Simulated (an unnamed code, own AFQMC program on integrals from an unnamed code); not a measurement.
# ZrB (sextet): quantum Monte Carlo beside coupled cluster, def2-TZVP, part 2 of 2

unnamed code, Gaussian basis, and an in-house AFQMC program on its integrals; all values are calculated; def2-TZVP, frozen cores. The steps go on from the part before.

## (9) CCSD(T) on UHF

in.yaml

```yaml
crystal:
  periodic: [false, false, false]
  atoms:
    - {symbol: Zr, position_ang: [0.000000, 0.000000, 0.000000]}
    - {symbol: B, position_ang: [0.000000, 0.000000, 2.018882]}
basis:
  gaussian: {orbitals: def2-TZVPP}
magnetization: {spin_polarized: true, initial_magnetization: 5}
correlation: {method: ccsd_t, electrons: outside_noble_gas}
```

Launch:

```
> dft run in.yaml --threads 1 --pin off --events-out ev --progress --plain --max-ram 16896MiB --backend cuda --devices 0, --max-vram 18GiB
```

Log:

```text
Functional definition: HF
  name "HF"
  cite "Fock, Z. Phys. 61, 126 (1930) doi:10.1007/BF01340294"
  parent pbe
  exchange = exact_x
  correlation = 0
570 factors; integrals over basis functions are off by at most 1.3e-3 eV
mean field evaluation 1: about -1931.4293 eV, gradient 1.4e1 eV
mean field evaluation 2: about -1931.4425 eV, gradient 1.4e1 eV
mean field evaluation 4: about -1932.9053 eV, gradient 2.0e0 eV
mean field evaluation 8: about -1932.9713 eV, gradient 3.1e-3 eV
mean field evaluation 16: about -1931.1441 eV, gradient 2.7e0 eV
mean field evaluation 32: about -1932.9483 eV, gradient 7.0e-1 eV
mean field evaluation 64: about -1931.8977 eV, gradient 1.3e-4 eV
mean field evaluation 96: about -1931.8749 eV, gradient 7.8e-1 eV
mean field evaluation 128: about -1932.9713 eV, gradient 2.3e-6 eV
mean field evaluation 160: about -1931.8896 eV, gradient 1.9e-1 eV
mean field evaluation 192: about -1931.3869 eV, gradient 4.4e-4 eV
mean field evaluation 224: about -1931.2549 eV, gradient 1.8e-2 eV
mean field evaluation 256: about -1930.6678 eV, gradient 1.0e-2 eV
mean field evaluation 288: about -1931.1881 eV, gradient 1.4e-3 eV
mean field evaluation 320: about -1931.1651 eV, gradient 2.7e-1 eV
mean field evaluation 352: about -1931.0914 eV, gradient 1.6e0 eV
mean field evaluation 384: about -1931.4235 eV, gradient 3.3e-1 eV
mean field evaluation 416: about -1930.7045 eV, gradient 3.3e-3 eV
mean field evaluation 448: about -1931.1574 eV, gradient 5.4e-1 eV
mean field -1932.97133291 eV, -71.0353862695 hartree, gradient 2.3e-6 eV, S^2 8.760170; 19 other end points of the search recorded, 0 dependent functions left out
determinant -1932.97133291 eV, -71.0353862695 hartree, with singles and doubles -1936.77573393 eV, -71.1751954283 hartree
determinant -1931.89771639 eV, -70.9959315901 hartree, with singles and doubles -1935.50986734 eV, -71.1286756889 hartree
determinant -1931.44197194 eV, -70.9791832906 hartree, with singles and doubles -1935.39410624 eV, -71.1244215472 hartree
determinant -1931.38685971 eV, -70.9771579532 hartree, with singles and doubles -1934.87084027 eV, -71.1051918775 hartree
determinant -1931.25492207 eV, -70.9723093346 hartree, with singles and doubles -1934.91386785 eV, -71.1067731116 hartree
determinant -1931.18814711 eV, -70.9698554000 hartree, with singles and doubles -1934.60128813 eV, -71.0952860187 hartree
determinant -1930.99226612 eV, -70.9626569065 hartree, with singles and doubles -1934.10389751 eV, -71.0770072508 hartree
determinant -1930.96614673 eV, -70.9616970363 hartree, with singles and doubles -1934.10128917 eV, -71.0769113959 hartree
determinant -1930.70452165 eV, -70.9520824920 hartree, with singles and doubles -1933.90039004 eV, -71.0695284893 hartree
determinant -1930.66780433 eV, -70.9507331554 hartree, with singles and doubles -1933.68594730 eV, -71.0616478637 hartree
5 core orbitals not correlated: weight in the atoms' cores, before any rotation towards them, 0.994 or more for the frozen orbitals, at most 0.004 for the correlated occupied ones
reference -1932.97133291 eV, -71.0353862695 hartree; 6, 1 occupied and 76, 81 virtual orbitals, 570 factors
second order -3.28493967 eV of doubles, -0.00000000 eV of singles
cycle   1  -3.74126994 eV  change   -1.9e-1 eV  update   2.1e-2
cycle   2  -3.75488294 eV  change   -1.4e-2 eV  update   6.3e-3
cycle   3  -3.75571414 eV  change   -8.3e-4 eV  update   3.2e-3
cycle   4  -3.75755121 eV  change   -1.8e-3 eV  update   1.4e-3
cycle   5  -3.75809564 eV  change   -5.4e-4 eV  update   6.1e-4
cycle   6  -3.75826592 eV  change   -1.7e-4 eV  update   2.9e-4
cycle   7  -3.75840436 eV  change   -1.4e-4 eV  update   1.4e-4
cycle   8  -3.75845919 eV  change   -5.5e-5 eV  update   5.0e-5
cycle   9  -3.75846919 eV  change   -1.0e-5 eV  update   2.0e-5
cycle  10  -3.75846961 eV  change   -4.1e-7 eV  update   9.9e-6
cycle  11  -3.75847113 eV  change   -1.5e-6 eV  update   6.5e-6
perturbative correction -0.24944478 eV, -0.0091669264 hartree
Total energy: -1936.97924882 eV, -71.1826744625 hartree
```

Run time: 9 s. Hardware: 1 × NVIDIA H100 80GB HBM3 with 1 thread of AMD EPYC 7R13 (Zen 3), shared host; peak host memory 1.5 GiB.

From the report: ⟨S²⟩ of the determinant 8.760 (pure sextet: 8.75); correlation -4.0079 eV; T1 0.036; largest double amplitude 0.04.

## (10) B2PLYP (unrestricted)

in.yaml

```yaml
crystal:
  periodic: [false, false, false]
  atoms:
    - {symbol: Zr, position_ang: [0.000000, 0.000000, 0.000000]}
    - {symbol: B, position_ang: [0.000000, 0.000000, 2.018882]}
basis:
  gaussian: {orbitals: def2-TZVP}
magnetization: {spin_polarized: true, initial_magnetization: 5}
hamiltonian: {xc: {name: B2PLYP}}
correlation: {electrons: outside_noble_gas}
```

Launch:

```
> dft run in.yaml --threads 1 --pin off --events-out ev --progress --plain --max-ram 5632MiB --backend cpu
```

Log:

```text
Functional definition: B2PLYP
  name "B2PLYP"
  cite "Grimme, J. Chem. Phys. 124, 034108 (2006) doi:10.1063/1.2148954"
  cite "Becke, Phys. Rev. A 38, 3098 (1988) doi:10.1103/PhysRevA.38.3098"
  cite "Lee, Yang & Parr, Phys. Rev. B 37, 785 (1988) doi:10.1103/PhysRevB.37.785"
  parameter a = 0.53
  parameter c = 0.27
  exchange = (1 - a)*b88_x + a*exact_x
  correlation = (1 - c)*lyp_c + c*(mp2_os + mp2_ss)
562 factors; integrals over basis functions are off by at most 1.0e-3 eV
mean field evaluation 1: about -1941.7229 eV, gradient 1.6e1 eV
mean field evaluation 2: about -1941.8133 eV, gradient 1.6e1 eV
mean field evaluation 4: about -1943.4264 eV, gradient 3.7e0 eV
mean field evaluation 8: about -1943.5331 eV, gradient 1.0e-1 eV
mean field evaluation 16: about -1943.5336 eV, gradient 9.7e-4 eV
mean field evaluation 32: about -1943.5280 eV, gradient 6.4e-1 eV
mean field -1943.53361907 eV, -71.4235431263 hartree, gradient 7.1e-6 eV, S^2 8.754490; 4 other end points of the search recorded, 0 dependent functions left out
5 core orbitals not correlated: weight in the atoms' cores, before any rotation towards them, 0.996 or more for the frozen orbitals, at most 0.003 for the correlated occupied ones
reference -1943.53372890 eV, -71.4235471625 hartree; 6, 1 occupied and 60, 65 virtual orbitals, 562 factors
second order -4.26530999 eV of doubles, -0.00000000 eV of singles
Total energy: -1944.68536260 eV, -71.4658689203 hartree
```

Run time: 3.1 s. Hardware: 1 thread of AMD EPYC 7R13 (Zen 3), shared host; peak memory 1.5 GiB.

From the report: ⟨S²⟩ of the determinant 8.754 (pure sextet: 8.75).

## (11) CCSD(T) on UHF

in.yaml

```yaml
crystal:
  periodic: [false, false, false]
  atoms:
    - {symbol: Zr, position_ang: [0.000000, 0.000000, 0.000000]}
    - {symbol: B, position_ang: [0.000000, 0.000000, 2.018882]}
basis:
  gaussian: {orbitals: "def2-QZVPP.json"}
magnetization: {spin_polarized: true, initial_magnetization: 5}
correlation: {method: ccsd_t, electrons: outside_noble_gas}
```

Launch:

```
> dft run in.yaml --threads 1 --pin off --events-out ev --progress --plain --max-ram 16896MiB --backend cuda --devices 0, --max-vram 18GiB
```

Log:

```text
Functional definition: HF
  name "HF"
  cite "Fock, Z. Phys. 61, 126 (1930) doi:10.1007/BF01340294"
  parent pbe
  exchange = exact_x
  correlation = 0
860 factors; integrals over basis functions are off by at most 1.2e-3 eV
mean field evaluation 1: about -1931.2657 eV, gradient 1.5e1 eV
mean field evaluation 2: about -1931.4286 eV, gradient 1.5e1 eV
mean field evaluation 4: about -1932.9628 eV, gradient 2.1e0 eV
mean field evaluation 8: about -1933.0355 eV, gradient 2.7e-1 eV
mean field evaluation 16: about -1924.8978 eV, gradient 3.8e1 eV
mean field evaluation 32: about -1929.7249 eV, gradient 5.9e-1 eV
mean field evaluation 64: about -1931.9809 eV, gradient 6.8e-2 eV
mean field evaluation 96: about -1933.0321 eV, gradient 5.4e-1 eV
mean field evaluation 128: about -1933.0083 eV, gradient 4.9e-1 eV
mean field evaluation 160: about -1933.0246 eV, gradient 6.0e-1 eV
mean field evaluation 192: about -1931.5837 eV, gradient 9.7e-1 eV
mean field evaluation 224: about -1931.9730 eV, gradient 4.2e-1 eV
mean field evaluation 256: about -1933.0366 eV, gradient 9.2e-2 eV
mean field evaluation 288: about -1931.9810 eV, gradient 1.1e-2 eV
mean field evaluation 320: about -1931.3315 eV, gradient 1.2e-3 eV
mean field evaluation 352: about -1931.1432 eV, gradient 3.5e-1 eV
mean field evaluation 384: about -1931.2502 eV, gradient 2.9e-3 eV
mean field evaluation 416: about -1930.7952 eV, gradient 2.4e-1 eV
mean field evaluation 448: about -1931.0320 eV, gradient 1.6e0 eV
mean field evaluation 480: about -1931.1895 eV, gradient 4.1e-1 eV
mean field evaluation 512: about -1931.2395 eV, gradient 2.9e-1 eV
mean field evaluation 544: about -1931.3542 eV, gradient 1.3e-2 eV
mean field evaluation 576: about -1930.3831 eV, gradient 5.5e0 eV
mean field evaluation 608: about -1931.1167 eV, gradient 1.7e0 eV
mean field evaluation 640: about -1931.2776 eV, gradient 7.0e0 eV
mean field evaluation 672: about -1929.7357 eV, gradient 4.8e-4 eV
mean field evaluation 704: about -1929.6924 eV, gradient 1.4e1 eV
mean field evaluation 736: about -1931.9620 eV, gradient 2.9e-1 eV
mean field evaluation 768: about -1931.9691 eV, gradient 2.2e-1 eV
mean field evaluation 800: about -1931.2009 eV, gradient 2.0e-1 eV
mean field evaluation 832: about -1931.1805 eV, gradient 3.7e-1 eV
mean field evaluation 864: about -1929.7157 eV, gradient 7.7e0 eV
mean field evaluation 896: about -1928.3627 eV, gradient 5.2e0 eV
mean field evaluation 928: about -1930.9003 eV, gradient 8.1e-1 eV
mean field -1933.03741658 eV, -71.0378147995 hartree, gradient 4.8e-6 eV, S^2 8.760454; 25 other end points of the search recorded, 0 dependent functions left out
determinant -1933.03741658 eV, -71.0378147995 hartree, with singles and doubles -1937.01083906 eV, -71.1838353824 hartree
determinant -1931.98101954 eV, -70.9989929244 hartree, with singles and doubles -1935.76420265 eV, -71.1380223393 hartree
determinant -1931.50112873 eV, -70.9813572624 hartree, with singles and doubles -1935.64341231 eV, -71.1335833761 hartree
determinant -1931.47905888 eV, -70.9805462103 hartree, with singles and doubles -1935.13627687 eV, -71.1149464925 hartree
determinant -1931.35416861 eV, -70.9759565774 hartree, with singles and doubles -1935.15813749 eV, -71.1157498555 hartree
determinant -1931.33148161 eV, -70.9751228458 hartree, with singles and doubles -1935.16725341 eV, -71.1160848594 hartree
determinant -1931.25021677 eV, -70.9721364180 hartree, with singles and doubles -1934.84114901 eV, -71.1041007438 hartree
determinant -1931.13972413 eV, -70.9680758881 hartree, with singles and doubles -1934.77611341 eV, -71.1017107293 hartree
determinant -1931.07584987 eV, -70.9657285526 hartree, with singles and doubles -1934.34928998 eV, -71.0860252579 hartree
determinant -1930.79824817 eV, -70.9555268783 hartree, with singles and doubles -1934.15087839 eV, -71.0787337663 hartree
determinant -1930.75040303 eV, -70.9537686016 hartree, with singles and doubles -1933.93608384 eV, -71.0708402121 hartree
determinant -1929.73569112 eV, -70.9164786267 hartree, with singles and doubles -1932.89183105 eV, -71.0324646299 hartree
5 core orbitals not correlated: weight in the atoms' cores, before any rotation towards them, 0.994 or more for the frozen orbitals, at most 0.004 for the correlated occupied ones
reference -1933.03741658 eV, -71.0378147995 hartree; 6, 1 occupied and 127, 132 virtual orbitals, 860 factors
second order -3.46259801 eV of doubles, -0.00000000 eV of singles
cycle   1  -3.86288566 eV  change   -2.4e-1 eV  update   2.3e-2
cycle   2  -3.88440423 eV  change   -2.2e-2 eV  update   6.7e-3
cycle   3  -3.88538343 eV  change   -9.8e-4 eV  update   3.4e-3
cycle   4  -3.88693429 eV  change   -1.6e-3 eV  update   1.5e-3
cycle   5  -3.88758331 eV  change   -6.5e-4 eV  update   6.6e-4
cycle   6  -3.88779552 eV  change   -2.1e-4 eV  update   3.1e-4
cycle   7  -3.88793813 eV  change   -1.4e-4 eV  update   1.5e-4
cycle   8  -3.88800184 eV  change   -6.4e-5 eV  update   5.7e-5
cycle   9  -3.88801646 eV  change   -1.5e-5 eV  update   2.2e-5
cycle  10  -3.88801644 eV  change    2.8e-8 eV  update   9.9e-6
cycle  11  -3.88801882 eV  change   -2.4e-6 eV  update   4.1e-6
perturbative correction -0.26985772 eV, -0.0099170883 hartree
Total energy: -1937.19529312 eV, -71.1906139441 hartree
```

It took 14 s on 1 × NVIDIA H100 80GB HBM3 with 1 thread of AMD EPYC 7R13 (Zen 3), shared host; peak host memory 1.5 GiB.

From the report: ⟨S²⟩ of the determinant 8.760 (pure sextet: 8.75); correlation -4.1579 eV; T1 0.036; largest double amplitude 0.03.

## (12) Phaseless AFQMC, CISD trial on UHF

It reads the integrals that the CCSD(T) run on this determinant wrote.

Launch:

```
> afqmc ham --method phaseless --trial cisd --walkers 2000 --populations 20 --least-time 60 --time-step 0.005 --steps-per-block 50 --equilibration-blocks 40 --max-blocks 4000 --target-error 0.00016 --factor-cut 1e-05 --start spin_pure --seed 2559 --release-times 0.24,0.6,1.2,2,3,4.2 --release-step 0.04 --release-every 3 --taylor-order 6
```

Log:

```text
orbitals 66  electrons 6 1  factors 506 of 562
reference energy -71.03396027 Eh
CCSD correlation -0.13329054 Eh in 13 cycles, weight of the determinant in the CISD state 0.8846
energy of the start -71.167129 Eh
 block  time / (1/Eh)  mean weight  energy / Eh
     1     0.250  1.0000  -71.166887
     2     0.500  0.9999  -71.167966
     3     0.750  0.9997  -71.169311
     4     1.000  1.0001  -71.170465
     5     1.250  1.0001  -71.171881
     6     1.500  1.0000  -71.173127
     7     1.750  0.9997  -71.173567
     8     2.000  0.9998  -71.174240
     9     2.250  1.0001  -71.174639
    10     2.500  0.9998  -71.174530
    13     3.250  1.0000  -71.175418
    17     4.250  0.9997  -71.175685
    21     5.250  1.0002  -71.176304
    25     6.250  1.0000  -71.175571
    29     7.250  1.0003  -71.175679
    33     8.250  1.0001  -71.176691
    37     9.250  0.9999  -71.176255
    41    10.250  0.9998  -71.175894
    45    11.250  1.0003  -71.176269
    49    12.250  1.0000  -71.175802
    53    13.250  1.0001  -71.177129
    57    14.250  1.0003  -71.174658
    61    15.250  0.9999  -71.174222
    65    16.250  0.9998  -71.175890
    69    17.250  0.9998  -71.175731
    73    18.250  1.0000  -71.175563
    77    19.250  1.0000  -71.174604
    81    20.250  0.9993  -71.174580
    85    21.250  1.0000  -71.174934
    89    22.250  0.9995  -71.174751
    93    23.250  1.0002  -71.175348
    97    24.250  1.0000  -71.177052
   101    25.250  0.9998  -71.175716
   105    26.250  1.0000  -71.174300
   109    27.250  1.0005  -71.174926
   113    28.250  0.9999  -71.175400
   117    29.250  1.0000  -71.175374
   121    30.250  1.0001  -71.174973
   125    31.250  1.0002  -71.174785
   129    32.250  1.0004  -71.174735
   133    33.250  1.0003  -71.174683
   137    34.250  0.9999  -71.174695
   141    35.250  0.9994  -71.174859
   145    36.250  1.0006  -71.175866
   149    37.250  1.0000  -71.174411
   153    38.250  1.0000  -71.174924
   157    39.250  1.0003  -71.174736
   161    40.250  1.0001  -71.174287
   165    41.250  0.9998  -71.174698
   169    42.250  1.0000  -71.174169
error from the spread of 20 populations
released: time / (1/Eh)  energy / Eh  error  mean overlap
  0.24  -71.175529  0.000137  1.0004
  0.60  -71.176105  0.000103  1.0001
  1.20  -71.176699  0.000332  0.9995
  2.00  -71.176910  0.000100  0.9947
  3.00  -71.177453  0.000181  0.9895
  4.20  -71.177498  0.000221  0.9841
energy -71.175127 +/- 0.000154 Eh
```

Energy -1936.7739 ± 0.0042 eV. Caveats: constraint bias not in the error.

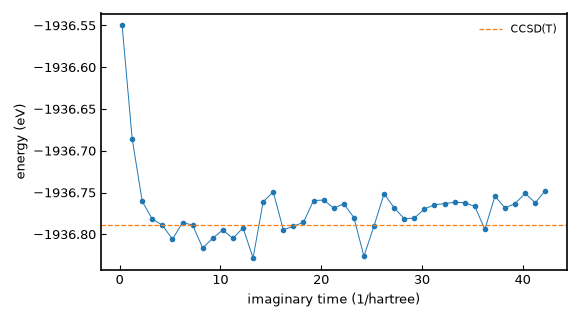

Block energies along the walk.

## (13) Phaseless AFQMC, single-determinant trial on UHF

It reads the integrals that the CCSD(T) run on this determinant wrote.

Launch:

```
> afqmc ham --method phaseless --trial hf --walkers 2000 --populations 20 --least-time 40 --time-step 0.005 --steps-per-block 20 --equilibration-blocks 160 --max-blocks 4000 --target-error 0.0008 --factor-cut 1e-05 --start spin_pure --seed 8401 --taylor-order 6
```

Log:

```text
orbitals 66  electrons 6 1  factors 506 of 562
reference energy -71.03396027 Eh
CCSD correlation -0.13329054 Eh in 13 cycles, weight of the determinant in the CISD state 0.8846
energy of the start -71.034011 Eh
 block  time / (1/Eh)  mean weight  energy / Eh
     1     0.100  1.0006  -71.054219
     2     0.200  1.0004  -71.071607
     3     0.300  1.0008  -71.085160
     4     0.400  1.0010  -71.096078
     5     0.500  1.0005  -71.105886
     6     0.600  1.0007  -71.113158
     7     0.700  1.0005  -71.119951
     8     0.800  1.0002  -71.126062
     9     0.900  1.0004  -71.129924
    10     1.000  1.0002  -71.132733
    11     1.100  1.0003  -71.136759
    21     2.100  0.9996  -71.159408
    31     3.100  0.9999  -71.165009
    41     4.100  0.9998  -71.169188
    51     5.100  0.9999  -71.176054
    61     6.100  0.9996  -71.173684
    71     7.100  1.0001  -71.168475
    81     8.100  0.9994  -71.169629
    91     9.100  1.0003  -71.168139
   101    10.100  1.0002  -71.166052
   111    11.100  1.0000  -71.165425
   121    12.100  0.9994  -71.172738
   131    13.100  1.0002  -71.166927
   141    14.100  1.0004  -71.169997
   151    15.100  1.0001  -71.167548
   161    16.100  0.9998  -71.168731
   171    17.100  1.0000  -71.169287
   181    18.100  0.9996  -71.168853
   191    19.100  0.9999  -71.164458
   201    20.100  1.0003  -71.165549
   211    21.100  1.0001  -71.168080
   221    22.100  1.0000  -71.169742
   231    23.100  0.9999  -71.168840
   241    24.100  0.9998  -71.167184
   251    25.100  1.0002  -71.167199
   261    26.100  1.0003  -71.171278
   271    27.100  0.9996  -71.167216
   281    28.100  1.0001  -71.164120
   291    29.100  1.0000  -71.166115
   301    30.100  1.0000  -71.174294
   311    31.100  0.9999  -71.169522
   321    32.100  1.0002  -71.163352
   331    33.100  0.9999  -71.158935
   341    34.100  1.0004  -71.163957
   351    35.100  1.0000  -71.162552
   361    36.100  1.0007  -71.161073
   371    37.100  1.0003  -71.168848
   381    38.100  1.0002  -71.164482
   391    39.100  1.0001  -71.166687
   401    40.100  1.0002  -71.165078
   411    41.100  1.0002  -71.170641
   421    42.100  0.9995  -71.165314
error from the spread of 20 populations
energy -71.165972 +/- 0.000793 Eh
```

Energy -1936.5248 ± 0.0216 eV. Caveats: constraint bias not in the error.

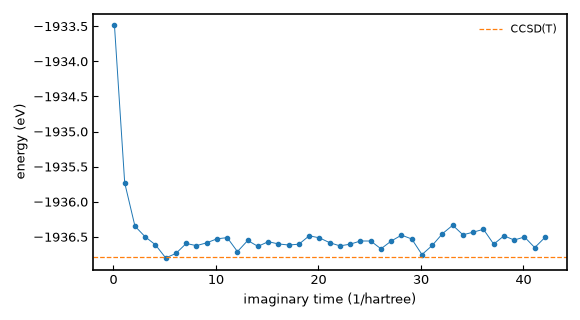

Block energies along the walk.

## (14) All levels side by side

On the UHF determinant, counted from CCSDT(Q) (a yardstick, not exact):

```csv
level,energy (eV),from CCSDT(Q) (kcal/mol),statistical error (kcal/mol)
HF,-1932.9325,+90.10,
MP2,-1936.0807,+17.51,
CCSD,-1936.5595,+6.46,
CCSD(T),-1936.7887,+1.18,
CCSDT(Q),-1936.8398,0.00,
"Phaseless AFQMC, CISD trial, step 0.005, 2000 walkers",-1936.7739,+1.52,0.10
"Phaseless AFQMC, single-determinant trial, step 0.005, 2000 walkers",-1936.5248,+7.27,0.50
```

The functionals' totals stand on their own zeros and serve differences with other points: PBE -1949.277 eV; r2SCAN -1950.344 eV; PBE0 -1948.751 eV; B3LYP -1950.371 eV; wB97M-V -1947.068 eV; B2PLYP -1944.685 eV.

## (15) What came out

What follows sums up all 2 parts.

| quantity | value |
| --- | --- |
| CCSD(T) on UHF from CCSDT(Q) | +1.18 kcal/mol |
| Phaseless AFQMC, CISD trial on UHF from CCSDT(Q) | +1.52 ± 0.10 kcal/mol |
| Phaseless AFQMC, single-determinant trial on UHF from CCSDT(Q) | +7.27 ± 0.50 kcal/mol |

**Reading.** On UHF the phaseless walk with the CISD trial lies +1.52 kcal/mol from CCSDT(Q), 16 times its error bar. A single-determinant trial moves the result by +5.74 kcal/mol. Error bars are statistical and leave out the constraint, the time step and what remains of the start. Zr carries a core potential, and spin-orbit coupling is left out.
